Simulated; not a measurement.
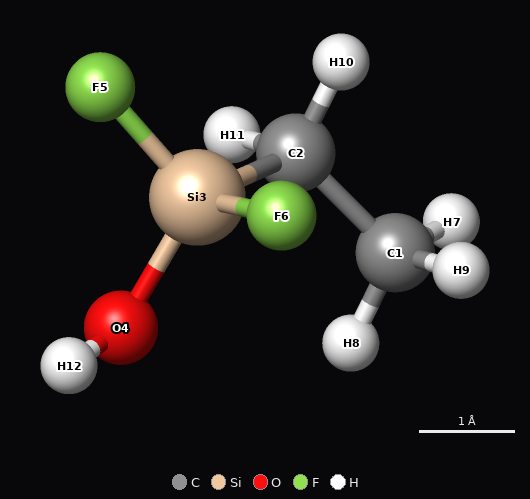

The starting structure (ball-and-stick view, seen at a tilt; atoms are numbered from 1 in the order of the input). Bond lengths as drawn: C–C 1.53 Å, C–H 1.09 to 1.10 Å, C–Si 1.84 Å, F–Si 1.59 Å, H–O 0.96 Å and O–Si 1.62 Å.

## C2H6F2OSi: molecular dynamics (part 1 of 2)

The run: molecular dynamics of C2H6F2OSi, SMILES CC[Si](O)(F)F. Method and program: RKS BLYP-d4/def2-SVP.

The geometry comes from this level: PBE0-D4/def2-TZVP. Figures and captions count atoms from 1; the log counts them from 0 in places.

## The input
```yaml
crystal:
  periodic: [false, false, false]
  atoms:
    - {symbol: C, position_ang: [-0.286550, -0.949829, 1.268998]}
    - {symbol: C, position_ang: [0.705656, -0.564449, 0.171533]}
    - {symbol: Si, position_ang: [0.204406, 0.911159, -0.802270]}
    - {symbol: O, position_ang: [-1.216645, 0.632001, -1.532470]}
    - {symbol: F, position_ang: [1.309284, 1.290281, -1.881042]}
    - {symbol: F, position_ang: [0.085843, 2.200340, 0.123321]}
    - {symbol: H, position_ang: [0.057829, -1.828105, 1.818898]}
    - {symbol: H, position_ang: [-1.268103, -1.181869, 0.851025]}
    - {symbol: H, position_ang: [-0.418276, -0.139555, 1.989450]}
    - {symbol: H, position_ang: [1.693967, -0.359665, 0.596933]}
    - {symbol: H, position_ang: [0.845555, -1.393332, -0.530530]}
    - {symbol: H, position_ang: [-1.635965, 1.328021, -2.039946]}
basis:
  gaussian: {orbitals: def2-SVP}
hamiltonian: {xc: {name: BLYP}, dispersion: d4}
md: {timestep: 0.5 fs, n_steps: 20, ensemble: nvt_nose_hoover, temperature: 1000, initial_velocities: maxwell_boltzmann, seed: 294}
```

Run on 4 threads of Arm Neoverse V2, 23 GiB of memory available, shared host.

Command:
```bash
dft run in.yaml --threads 4 --pin off --events-out ev --progress --plain --max-ram 10444MiB
```

## Log
```
Functional definition: BLYP
  name "BLYP"
  cite "Becke, Phys. Rev. A 38, 3098 (1988) doi:10.1103/PhysRevA.38.3098"
  cite "Lee, Yang & Parr, Phys. Rev. B 37, 785 (1988) doi:10.1103/PhysRevB.37.785"
  parameter beta = 0.0042
  parameter a = 0.04918
  parameter b = 0.132
  parameter c = 0.2533
  parameter d = 0.349
  exchange = b88_x(beta = beta)
  correlation = lyp_c(a = a, b = b, c = c, d = d)
1299 factors; their error is unknown
mean field evaluation 1: about -17506.3737 eV, gradient 9.1e1 eV
mean field evaluation 2: about -17474.3634 eV, gradient 1.5e2 eV
mean field evaluation 4: about -17522.7822 eV, gradient 1.0e1 eV
mean field evaluation 8: about -17522.9638 eV, gradient 1.4e-1 eV
mean field evaluation 16: about -17522.8860 eV, gradient 6.0e-4 eV
mean field -17522.88602409 eV, -643.9541839466 hartree, gradient 4.9e-5 eV, S^2 0.000000; 0 other end points of the search recorded, 0 dependent functions left out
the calculation of the forces begins
reference -17522.88633052 eV, -643.9541952076 hartree; 29, 29 occupied and 89, 89 virtual orbitals, 1299 factors
md step     0: t =     0.00 fs  T =  1000.0 K  F+E_penalty+E_count = -17523.43746760 eV  E_kin = 1.292600 eV  conserved = -17522.14486761 eV  (29 SCF iters)
these checks for a lower state are left out or cut short: starts, cluster_reference, orbital_swaps, neighbouring_geometries, increment
1299 factors; their error is unknown
mean field -17522.88588639 eV, -643.9541788862 hartree, gradient 1.4e-5 eV, S^2 0.000000; 0 other end points of the search recorded, 0 dependent functions left out
[... from here on the field's lines of each further geometry are left out, up to the last ...]
md step     1: t =     0.50 fs  T =   999.5 K  F+E_penalty+E_count = -17523.43653615 eV  E_kin = 1.291951 eV  conserved = -17522.14458558 eV  (31 SCF iters, 3 dispersion substeps)
md step     2: t =     1.00 fs  T =   965.8 K  F+E_penalty+E_count = -17523.39205103 eV  E_kin = 1.248439 eV  conserved = -17522.14361219 eV  (30 SCF iters, 3 dispersion substeps)
md step     3: t =     1.50 fs  T =   910.0 K  F+E_penalty+E_count = -17523.31863416 eV  E_kin = 1.176238 eV  conserved = -17522.14239873 eV  (30 SCF iters, 3 dispersion substeps)
md step     4: t =     2.00 fs  T =   845.9 K  F+E_penalty+E_count = -17523.23484293 eV  E_kin = 1.093453 eV  conserved = -17522.14140007 eV  (30 SCF iters, 3 dispersion substeps)
md step     5: t =     2.50 fs  T =   785.6 K  F+E_penalty+E_count = -17523.15628208 eV  E_kin = 1.015448 eV  conserved = -17522.14085959 eV  (31 SCF iters, 3 dispersion substeps)
md step     6: t =     3.00 fs  T =   735.8 K  F+E_penalty+E_count = -17523.09173947 eV  E_kin = 0.951037 eV  conserved = -17522.14075253 eV  (30 SCF iters, 3 dispersion substeps)
md step     7: t =     3.50 fs  T =   698.2 K  F+E_penalty+E_count = -17523.04330271 eV  E_kin = 0.902496 eV  conserved = -17522.14089160 eV  (31 SCF iters, 3 dispersion substeps)
md step     8: t =     4.00 fs  T =   671.5 K  F+E_penalty+E_count = -17523.00898733 eV  E_kin = 0.868024 eV  conserved = -17522.14109492 eV  (31 SCF iters, 3 dispersion substeps)
md step     9: t =     4.50 fs  T =   653.2 K  F+E_penalty+E_count = -17522.98546736 eV  E_kin = 0.844375 eV  conserved = -17522.14128420 eV  (31 SCF iters, 3 dispersion substeps)
md step    10: t =     5.00 fs  T =   640.7 K  F+E_penalty+E_count = -17522.96940935 eV  E_kin = 0.828199 eV  conserved = -17522.14147430 eV  (31 SCF iters, 3 dispersion substeps)
md step    11: t =     5.50 fs  T =   631.4 K  F+E_penalty+E_count = -17522.95746378 eV  E_kin = 0.816111 eV  conserved = -17522.14170298 eV  (31 SCF iters, 3 dispersion substeps)
md step    12: t =     6.00 fs  T =   622.3 K  F+E_penalty+E_count = -17522.94592061 eV  E_kin = 0.804416 eV  conserved = -17522.14195458 eV  (31 SCF iters, 3 dispersion substeps)
md step    13: t =     6.50 fs  T =   610.8 K  F+E_penalty+E_count = -17522.93109887 eV  E_kin = 0.789533 eV  conserved = -17522.14212918 eV  (31 SCF iters, 3 dispersion substeps)
md step    14: t =     7.00 fs  T =   595.4 K  F+E_penalty+E_count = -17522.91092929 eV  E_kin = 0.769554 eV  conserved = -17522.14206492 eV  (31 SCF iters, 3 dispersion substeps)
md step    15: t =     7.50 fs  T =   577.5 K  F+E_penalty+E_count = -17522.88730237 eV  E_kin = 0.746495 eV  conserved = -17522.14163517 eV  (31 SCF iters, 3 dispersion substeps)
md step    16: t =     8.00 fs  T =   563.0 K  F+E_penalty+E_count = -17522.86766831 eV  E_kin = 0.727738 eV  conserved = -17522.14090739 eV  (31 SCF iters, 3 dispersion substeps)
md step    17: t =     8.50 fs  T =   560.5 K  F+E_penalty+E_count = -17522.86360439 eV  E_kin = 0.724488 eV  conserved = -17522.14025646 eV  (32 SCF iters, 3 dispersion substeps)
md step    18: t =     9.00 fs  T =   577.2 K  F+E_penalty+E_count = -17522.88497510 eV  E_kin = 0.746072 eV  conserved = -17522.14022551 eV  (30 SCF iters, 3 dispersion substeps)
md step    19: t =     9.50 fs  T =   613.1 K  F+E_penalty+E_count = -17522.93202359 eV  E_kin = 0.792467 eV  conserved = -17522.14108538 eV  (32 SCF iters, 3 dispersion substeps)
the calculation of the forces begins
reference -17522.45755873 eV, -643.9384381350 hartree; 29, 29 occupied and 89, 89 virtual orbitals, 1299 factors
1299 factors; their error is unknown
mean field evaluation 192: about -17522.4571 eV, gradient 2.3e-1 eV
mean field -17522.45724025 eV, -643.9384264309 hartree, gradient 2.5e-5 eV, S^2 0.000000; 1 other end points of the search recorded, 0 dependent functions left out
the calculation of the forces begins
reference -17522.45755873 eV, -643.9384381350 hartree; 29, 29 occupied and 89, 89 virtual orbitals, 1299 factors
md step    20: t =    10.00 fs  T =   658.3 K  F+E_penalty+E_count = -17522.99170048 eV  E_kin = 0.850982 eV  conserved = -17522.14248383 eV  (31 SCF iters, 3 dispersion substeps)
```

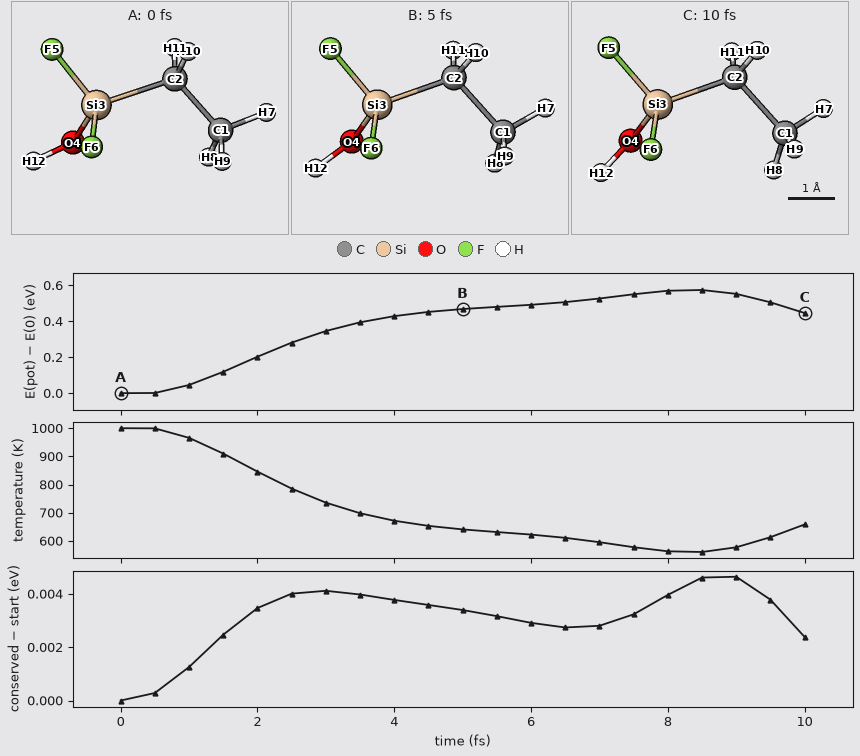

Frames of the molecular dynamics (ball-and-stick, seen at a tilt) above the curves, on which the letters mark them. The trajectory kept here has 21 frames over 10 fs. The temperature starts at 1000 K, ranges from 560 to 1000 K and averages 605 K over the second half. The potential energy ends 0.446 eV above its first value. The conserved quantity stays within 0.0046 eV. After an unweighted best fit of the last frame on the first, the root-mean-square displacement is 0.18 Å.

```
Total energy: -17522.99201897 eV, -643.9580791865 hartree
Atom 0 at    -0.339569    -0.993942     1.362501 Å, force     0.388280    -0.995523    -3.315504 eV/Å
Atom 1 at     0.736560    -0.569912     0.157280 Å, force    -1.647400    -0.163016     2.422953 eV/Å
Atom 2 at     0.230773     0.906697    -0.770316 Å, force    -0.830100     1.312120    -1.793877 eV/Å
Atom 3 at    -1.233921     0.591714    -1.632434 Å, force     1.203240     0.252777     1.163551 eV/Å
Atom 4 at     1.327584     1.310821    -1.960001 Å, force    -0.440356    -0.189014     0.872858 eV/Å
Atom 5 at     0.068619     2.270366     0.160807 Å, force     0.004860    -0.671199    -0.403161 eV/Å
Atom 6 at    -0.026808    -2.011444     1.591995 Å, force     0.073131    -0.496486     0.573618 eV/Å
Atom 7 at    -1.437510    -1.062472     1.109200 Å, force     0.749872     0.499062    -0.133570 eV/Å
Atom 8 at    -0.118026    -0.336710     2.140171 Å, force     0.033516     1.357890     2.039033 eV/Å
Atom 9 at     1.696034    -0.544681     0.712487 Å, force     0.129308     0.204614    -0.527701 eV/Å
Atom 10 at     0.730132    -1.357494    -0.567365 Å, force     0.279111    -1.096603    -0.864126 eV/Å
Atom 11 at    -1.786013     1.385847    -1.766992 Å, force     0.056538    -0.014623    -0.034075 eV/Å
Dipole moment:    -0.163421    -0.250912     0.282202 e Å
```

## Trajectory as extended XYZ (Å, eV, eV/Å), 21 frames, from step=0 to step=20
```
12
Properties=species:S:1:pos:R:3:forces:R:3 step=0 time_fs=0.0 energy=-17523.43747 temperature=1000.0
C    -0.2866   -0.9498    1.2690    0.0864  -0.0200  -0.0543
C     0.7057   -0.5644    0.1715   -0.1252   0.0728   0.0006
Si    0.2044    0.9112   -0.8023   -0.0269  -1.0539   0.4240
O    -1.2166    0.6320   -1.5325   -0.7823  -0.8075  -0.1453
F     1.3093    1.2903   -1.8810    1.1919   0.3798  -1.1486
F     0.0858    2.2003    0.1233   -0.1295   1.3459   1.0170
H     0.0578   -1.8281    1.8189    0.1437  -0.4530   0.3097
H    -1.2681   -1.1819    0.8510   -0.5050  -0.1103  -0.2037
H    -0.4183   -0.1396    1.9894   -0.0772   0.4141   0.3639
H     1.6940   -0.3597    0.5969    0.4924   0.0880   0.1924
H     0.8456   -1.3933   -0.5305    0.0928  -0.4067  -0.3380
H    -1.6360    1.3280   -2.0399   -0.3612   0.5508  -0.4177
12
Properties=species:S:1:pos:R:3:forces:R:3 step=1 time_fs=0.5 energy=-17523.43654 temperature=999.5
C    -0.2913   -0.9535    1.2737    0.5572   0.7595   0.2672
C     0.7097   -0.5616    0.1699   -0.6975  -0.4726  -0.1722
Si    0.2062    0.9109   -0.8001   -0.1341  -0.9231   0.2323
O    -1.2171    0.6298   -1.5375   -0.7659  -0.5662  -0.2102
F     1.3095    1.2911   -1.8845    1.1178   0.3600  -1.0562
F     0.0851    2.2030    0.1245   -0.1257   1.2778   0.9688
H     0.0478   -1.8466    1.7928    0.2618  -0.4925   0.4986
H    -1.2653   -1.1882    0.8727   -0.9251  -0.0471  -0.4102
H    -0.3945   -0.1182    2.0065   -0.0782  -0.2664  -0.0592
H     1.6816   -0.3709    0.6093    0.8630   0.1376   0.2687
H     0.8315   -1.4026   -0.5401    0.1226  -0.0876  -0.0990
H    -1.6495    1.3369   -2.0303   -0.1959   0.3205  -0.2287
12
Properties=species:S:1:pos:R:3:forces:R:3 step=2 time_fs=1.0 energy=-17523.39205 temperature=965.8
C    -0.2960   -0.9570    1.2784    1.0266   1.3831   0.5506
C     0.7136   -0.5588    0.1682   -1.2025  -0.9815  -0.3304
Si    0.2079    0.9106   -0.7978   -0.2338  -0.7787   0.0397
O    -1.2177    0.6275   -1.5426   -0.7866  -0.2772  -0.2946
F     1.3098    1.2919   -1.8881    1.0378   0.3376  -0.9576
F     0.0843    2.2058    0.1258   -0.1209   1.2011   0.9153
H     0.0384   -1.8662    1.7678    0.3541  -0.4691   0.6381
H    -1.2648   -1.1947    0.8935   -1.2890   0.0236  -0.5820
H    -0.3709   -0.0975    2.0235   -0.1168  -0.8721  -0.4199
H     1.6713   -0.3817    0.6223    1.1648   0.1691   0.3271
H     0.8178   -1.4120   -0.5498    0.1621   0.2225   0.1353
H    -1.6635    1.3466   -2.0213    0.0043   0.0417  -0.0215
12
Properties=species:S:1:pos:R:3:forces:R:3 step=3 time_fs=1.5 energy=-17523.31863 temperature=910.0
C    -0.3004   -0.9602    1.2832    1.4336   1.8009   0.7596
C     0.7173   -0.5563    0.1664   -1.5946  -1.4242  -0.4333
Si    0.2097    0.9103   -0.7956   -0.3261  -0.6235  -0.1515
O    -1.2184    0.6252   -1.5477   -0.8179   0.0188  -0.3680
F     1.3103    1.2928   -1.8918    0.9527   0.3128  -0.8540
F     0.0835    2.2088    0.1273   -0.1153   1.1163   0.8570
H     0.0299   -1.8870    1.7444    0.4134  -0.3723   0.7251
H    -1.2673   -1.2011    0.9128   -1.5403   0.1102  -0.6980
H    -0.3476   -0.0789    2.0394   -0.1831  -1.3736  -0.7000
H     1.6638   -0.3922    0.6361    1.3554   0.1783   0.3446
H     0.8044   -1.4209   -0.5593    0.2102   0.5000   0.3459
H    -1.6775    1.3564   -2.0123    0.2121  -0.2437   0.1725
12
Properties=species:S:1:pos:R:3:forces:R:3 step=4 time_fs=2.0 energy=-17523.23484 temperature=845.9
C    -0.3046   -0.9630    1.2882    1.7225   1.9993   0.8758
C     0.7207   -0.5540    0.1646   -1.8415  -1.7841  -0.4506
Si    0.2114    0.9099   -0.7934   -0.4113  -0.4604  -0.3391
O    -1.2192    0.6228   -1.5528   -0.8360   0.2878  -0.4091
F     1.3109    1.2937   -1.8956    0.8636   0.2859  -0.7463
F     0.0827    2.2120    0.1288   -0.1092   1.0241   0.7943
H     0.0224   -1.9087    1.7227    0.4372  -0.2029   0.7645
H    -1.2735   -1.2073    0.9304   -1.6341   0.2191  -0.7453
H    -0.3247   -0.0635    2.0536   -0.2659  -1.7634  -0.8983
H     1.6596   -0.4023    0.6508    1.4074   0.1655   0.3022
H     0.7916   -1.4286   -0.5679    0.2643   0.7295   0.5207
H    -1.6909    1.3656   -2.0029    0.4030  -0.5003   0.3312
12
Properties=species:S:1:pos:R:3:forces:R:3 step=5 time_fs=2.5 energy=-17523.15628 temperature=785.6
C    -0.3084   -0.9655    1.2934    1.8614   1.9947   0.8947
C     0.7236   -0.5521    0.1627   -1.9343  -2.0568  -0.3681
Si    0.2131    0.9094   -0.7912   -0.4900  -0.2924  -0.5214
O    -1.2201    0.6205   -1.5581   -0.8230   0.5053  -0.4062
F     1.3117    1.2947   -1.8995    0.7713   0.2572  -0.6355
F     0.0819    2.2152    0.1305   -0.1027   0.9255   0.7276
H     0.0159   -1.9308    1.7028    0.4281   0.0264   0.7669
H    -1.2836   -1.2129    0.9463   -1.5517   0.3513  -0.7228
H    -0.3025   -0.0524    2.0657   -0.3553  -2.0463  -1.0221
H     1.6587   -0.4119    0.6661    1.3168   0.1354   0.1912
H     0.7793   -1.4345   -0.5753    0.3207   0.9027   0.6533
H    -1.7034    1.3736   -1.9927    0.5586  -0.7028   0.4422
```

Cost: the run behind this (12 atoms in its input) took 25 s on 4 threads of Arm Neoverse V2. The machine was shared, so the time is rough. The program was a development build.
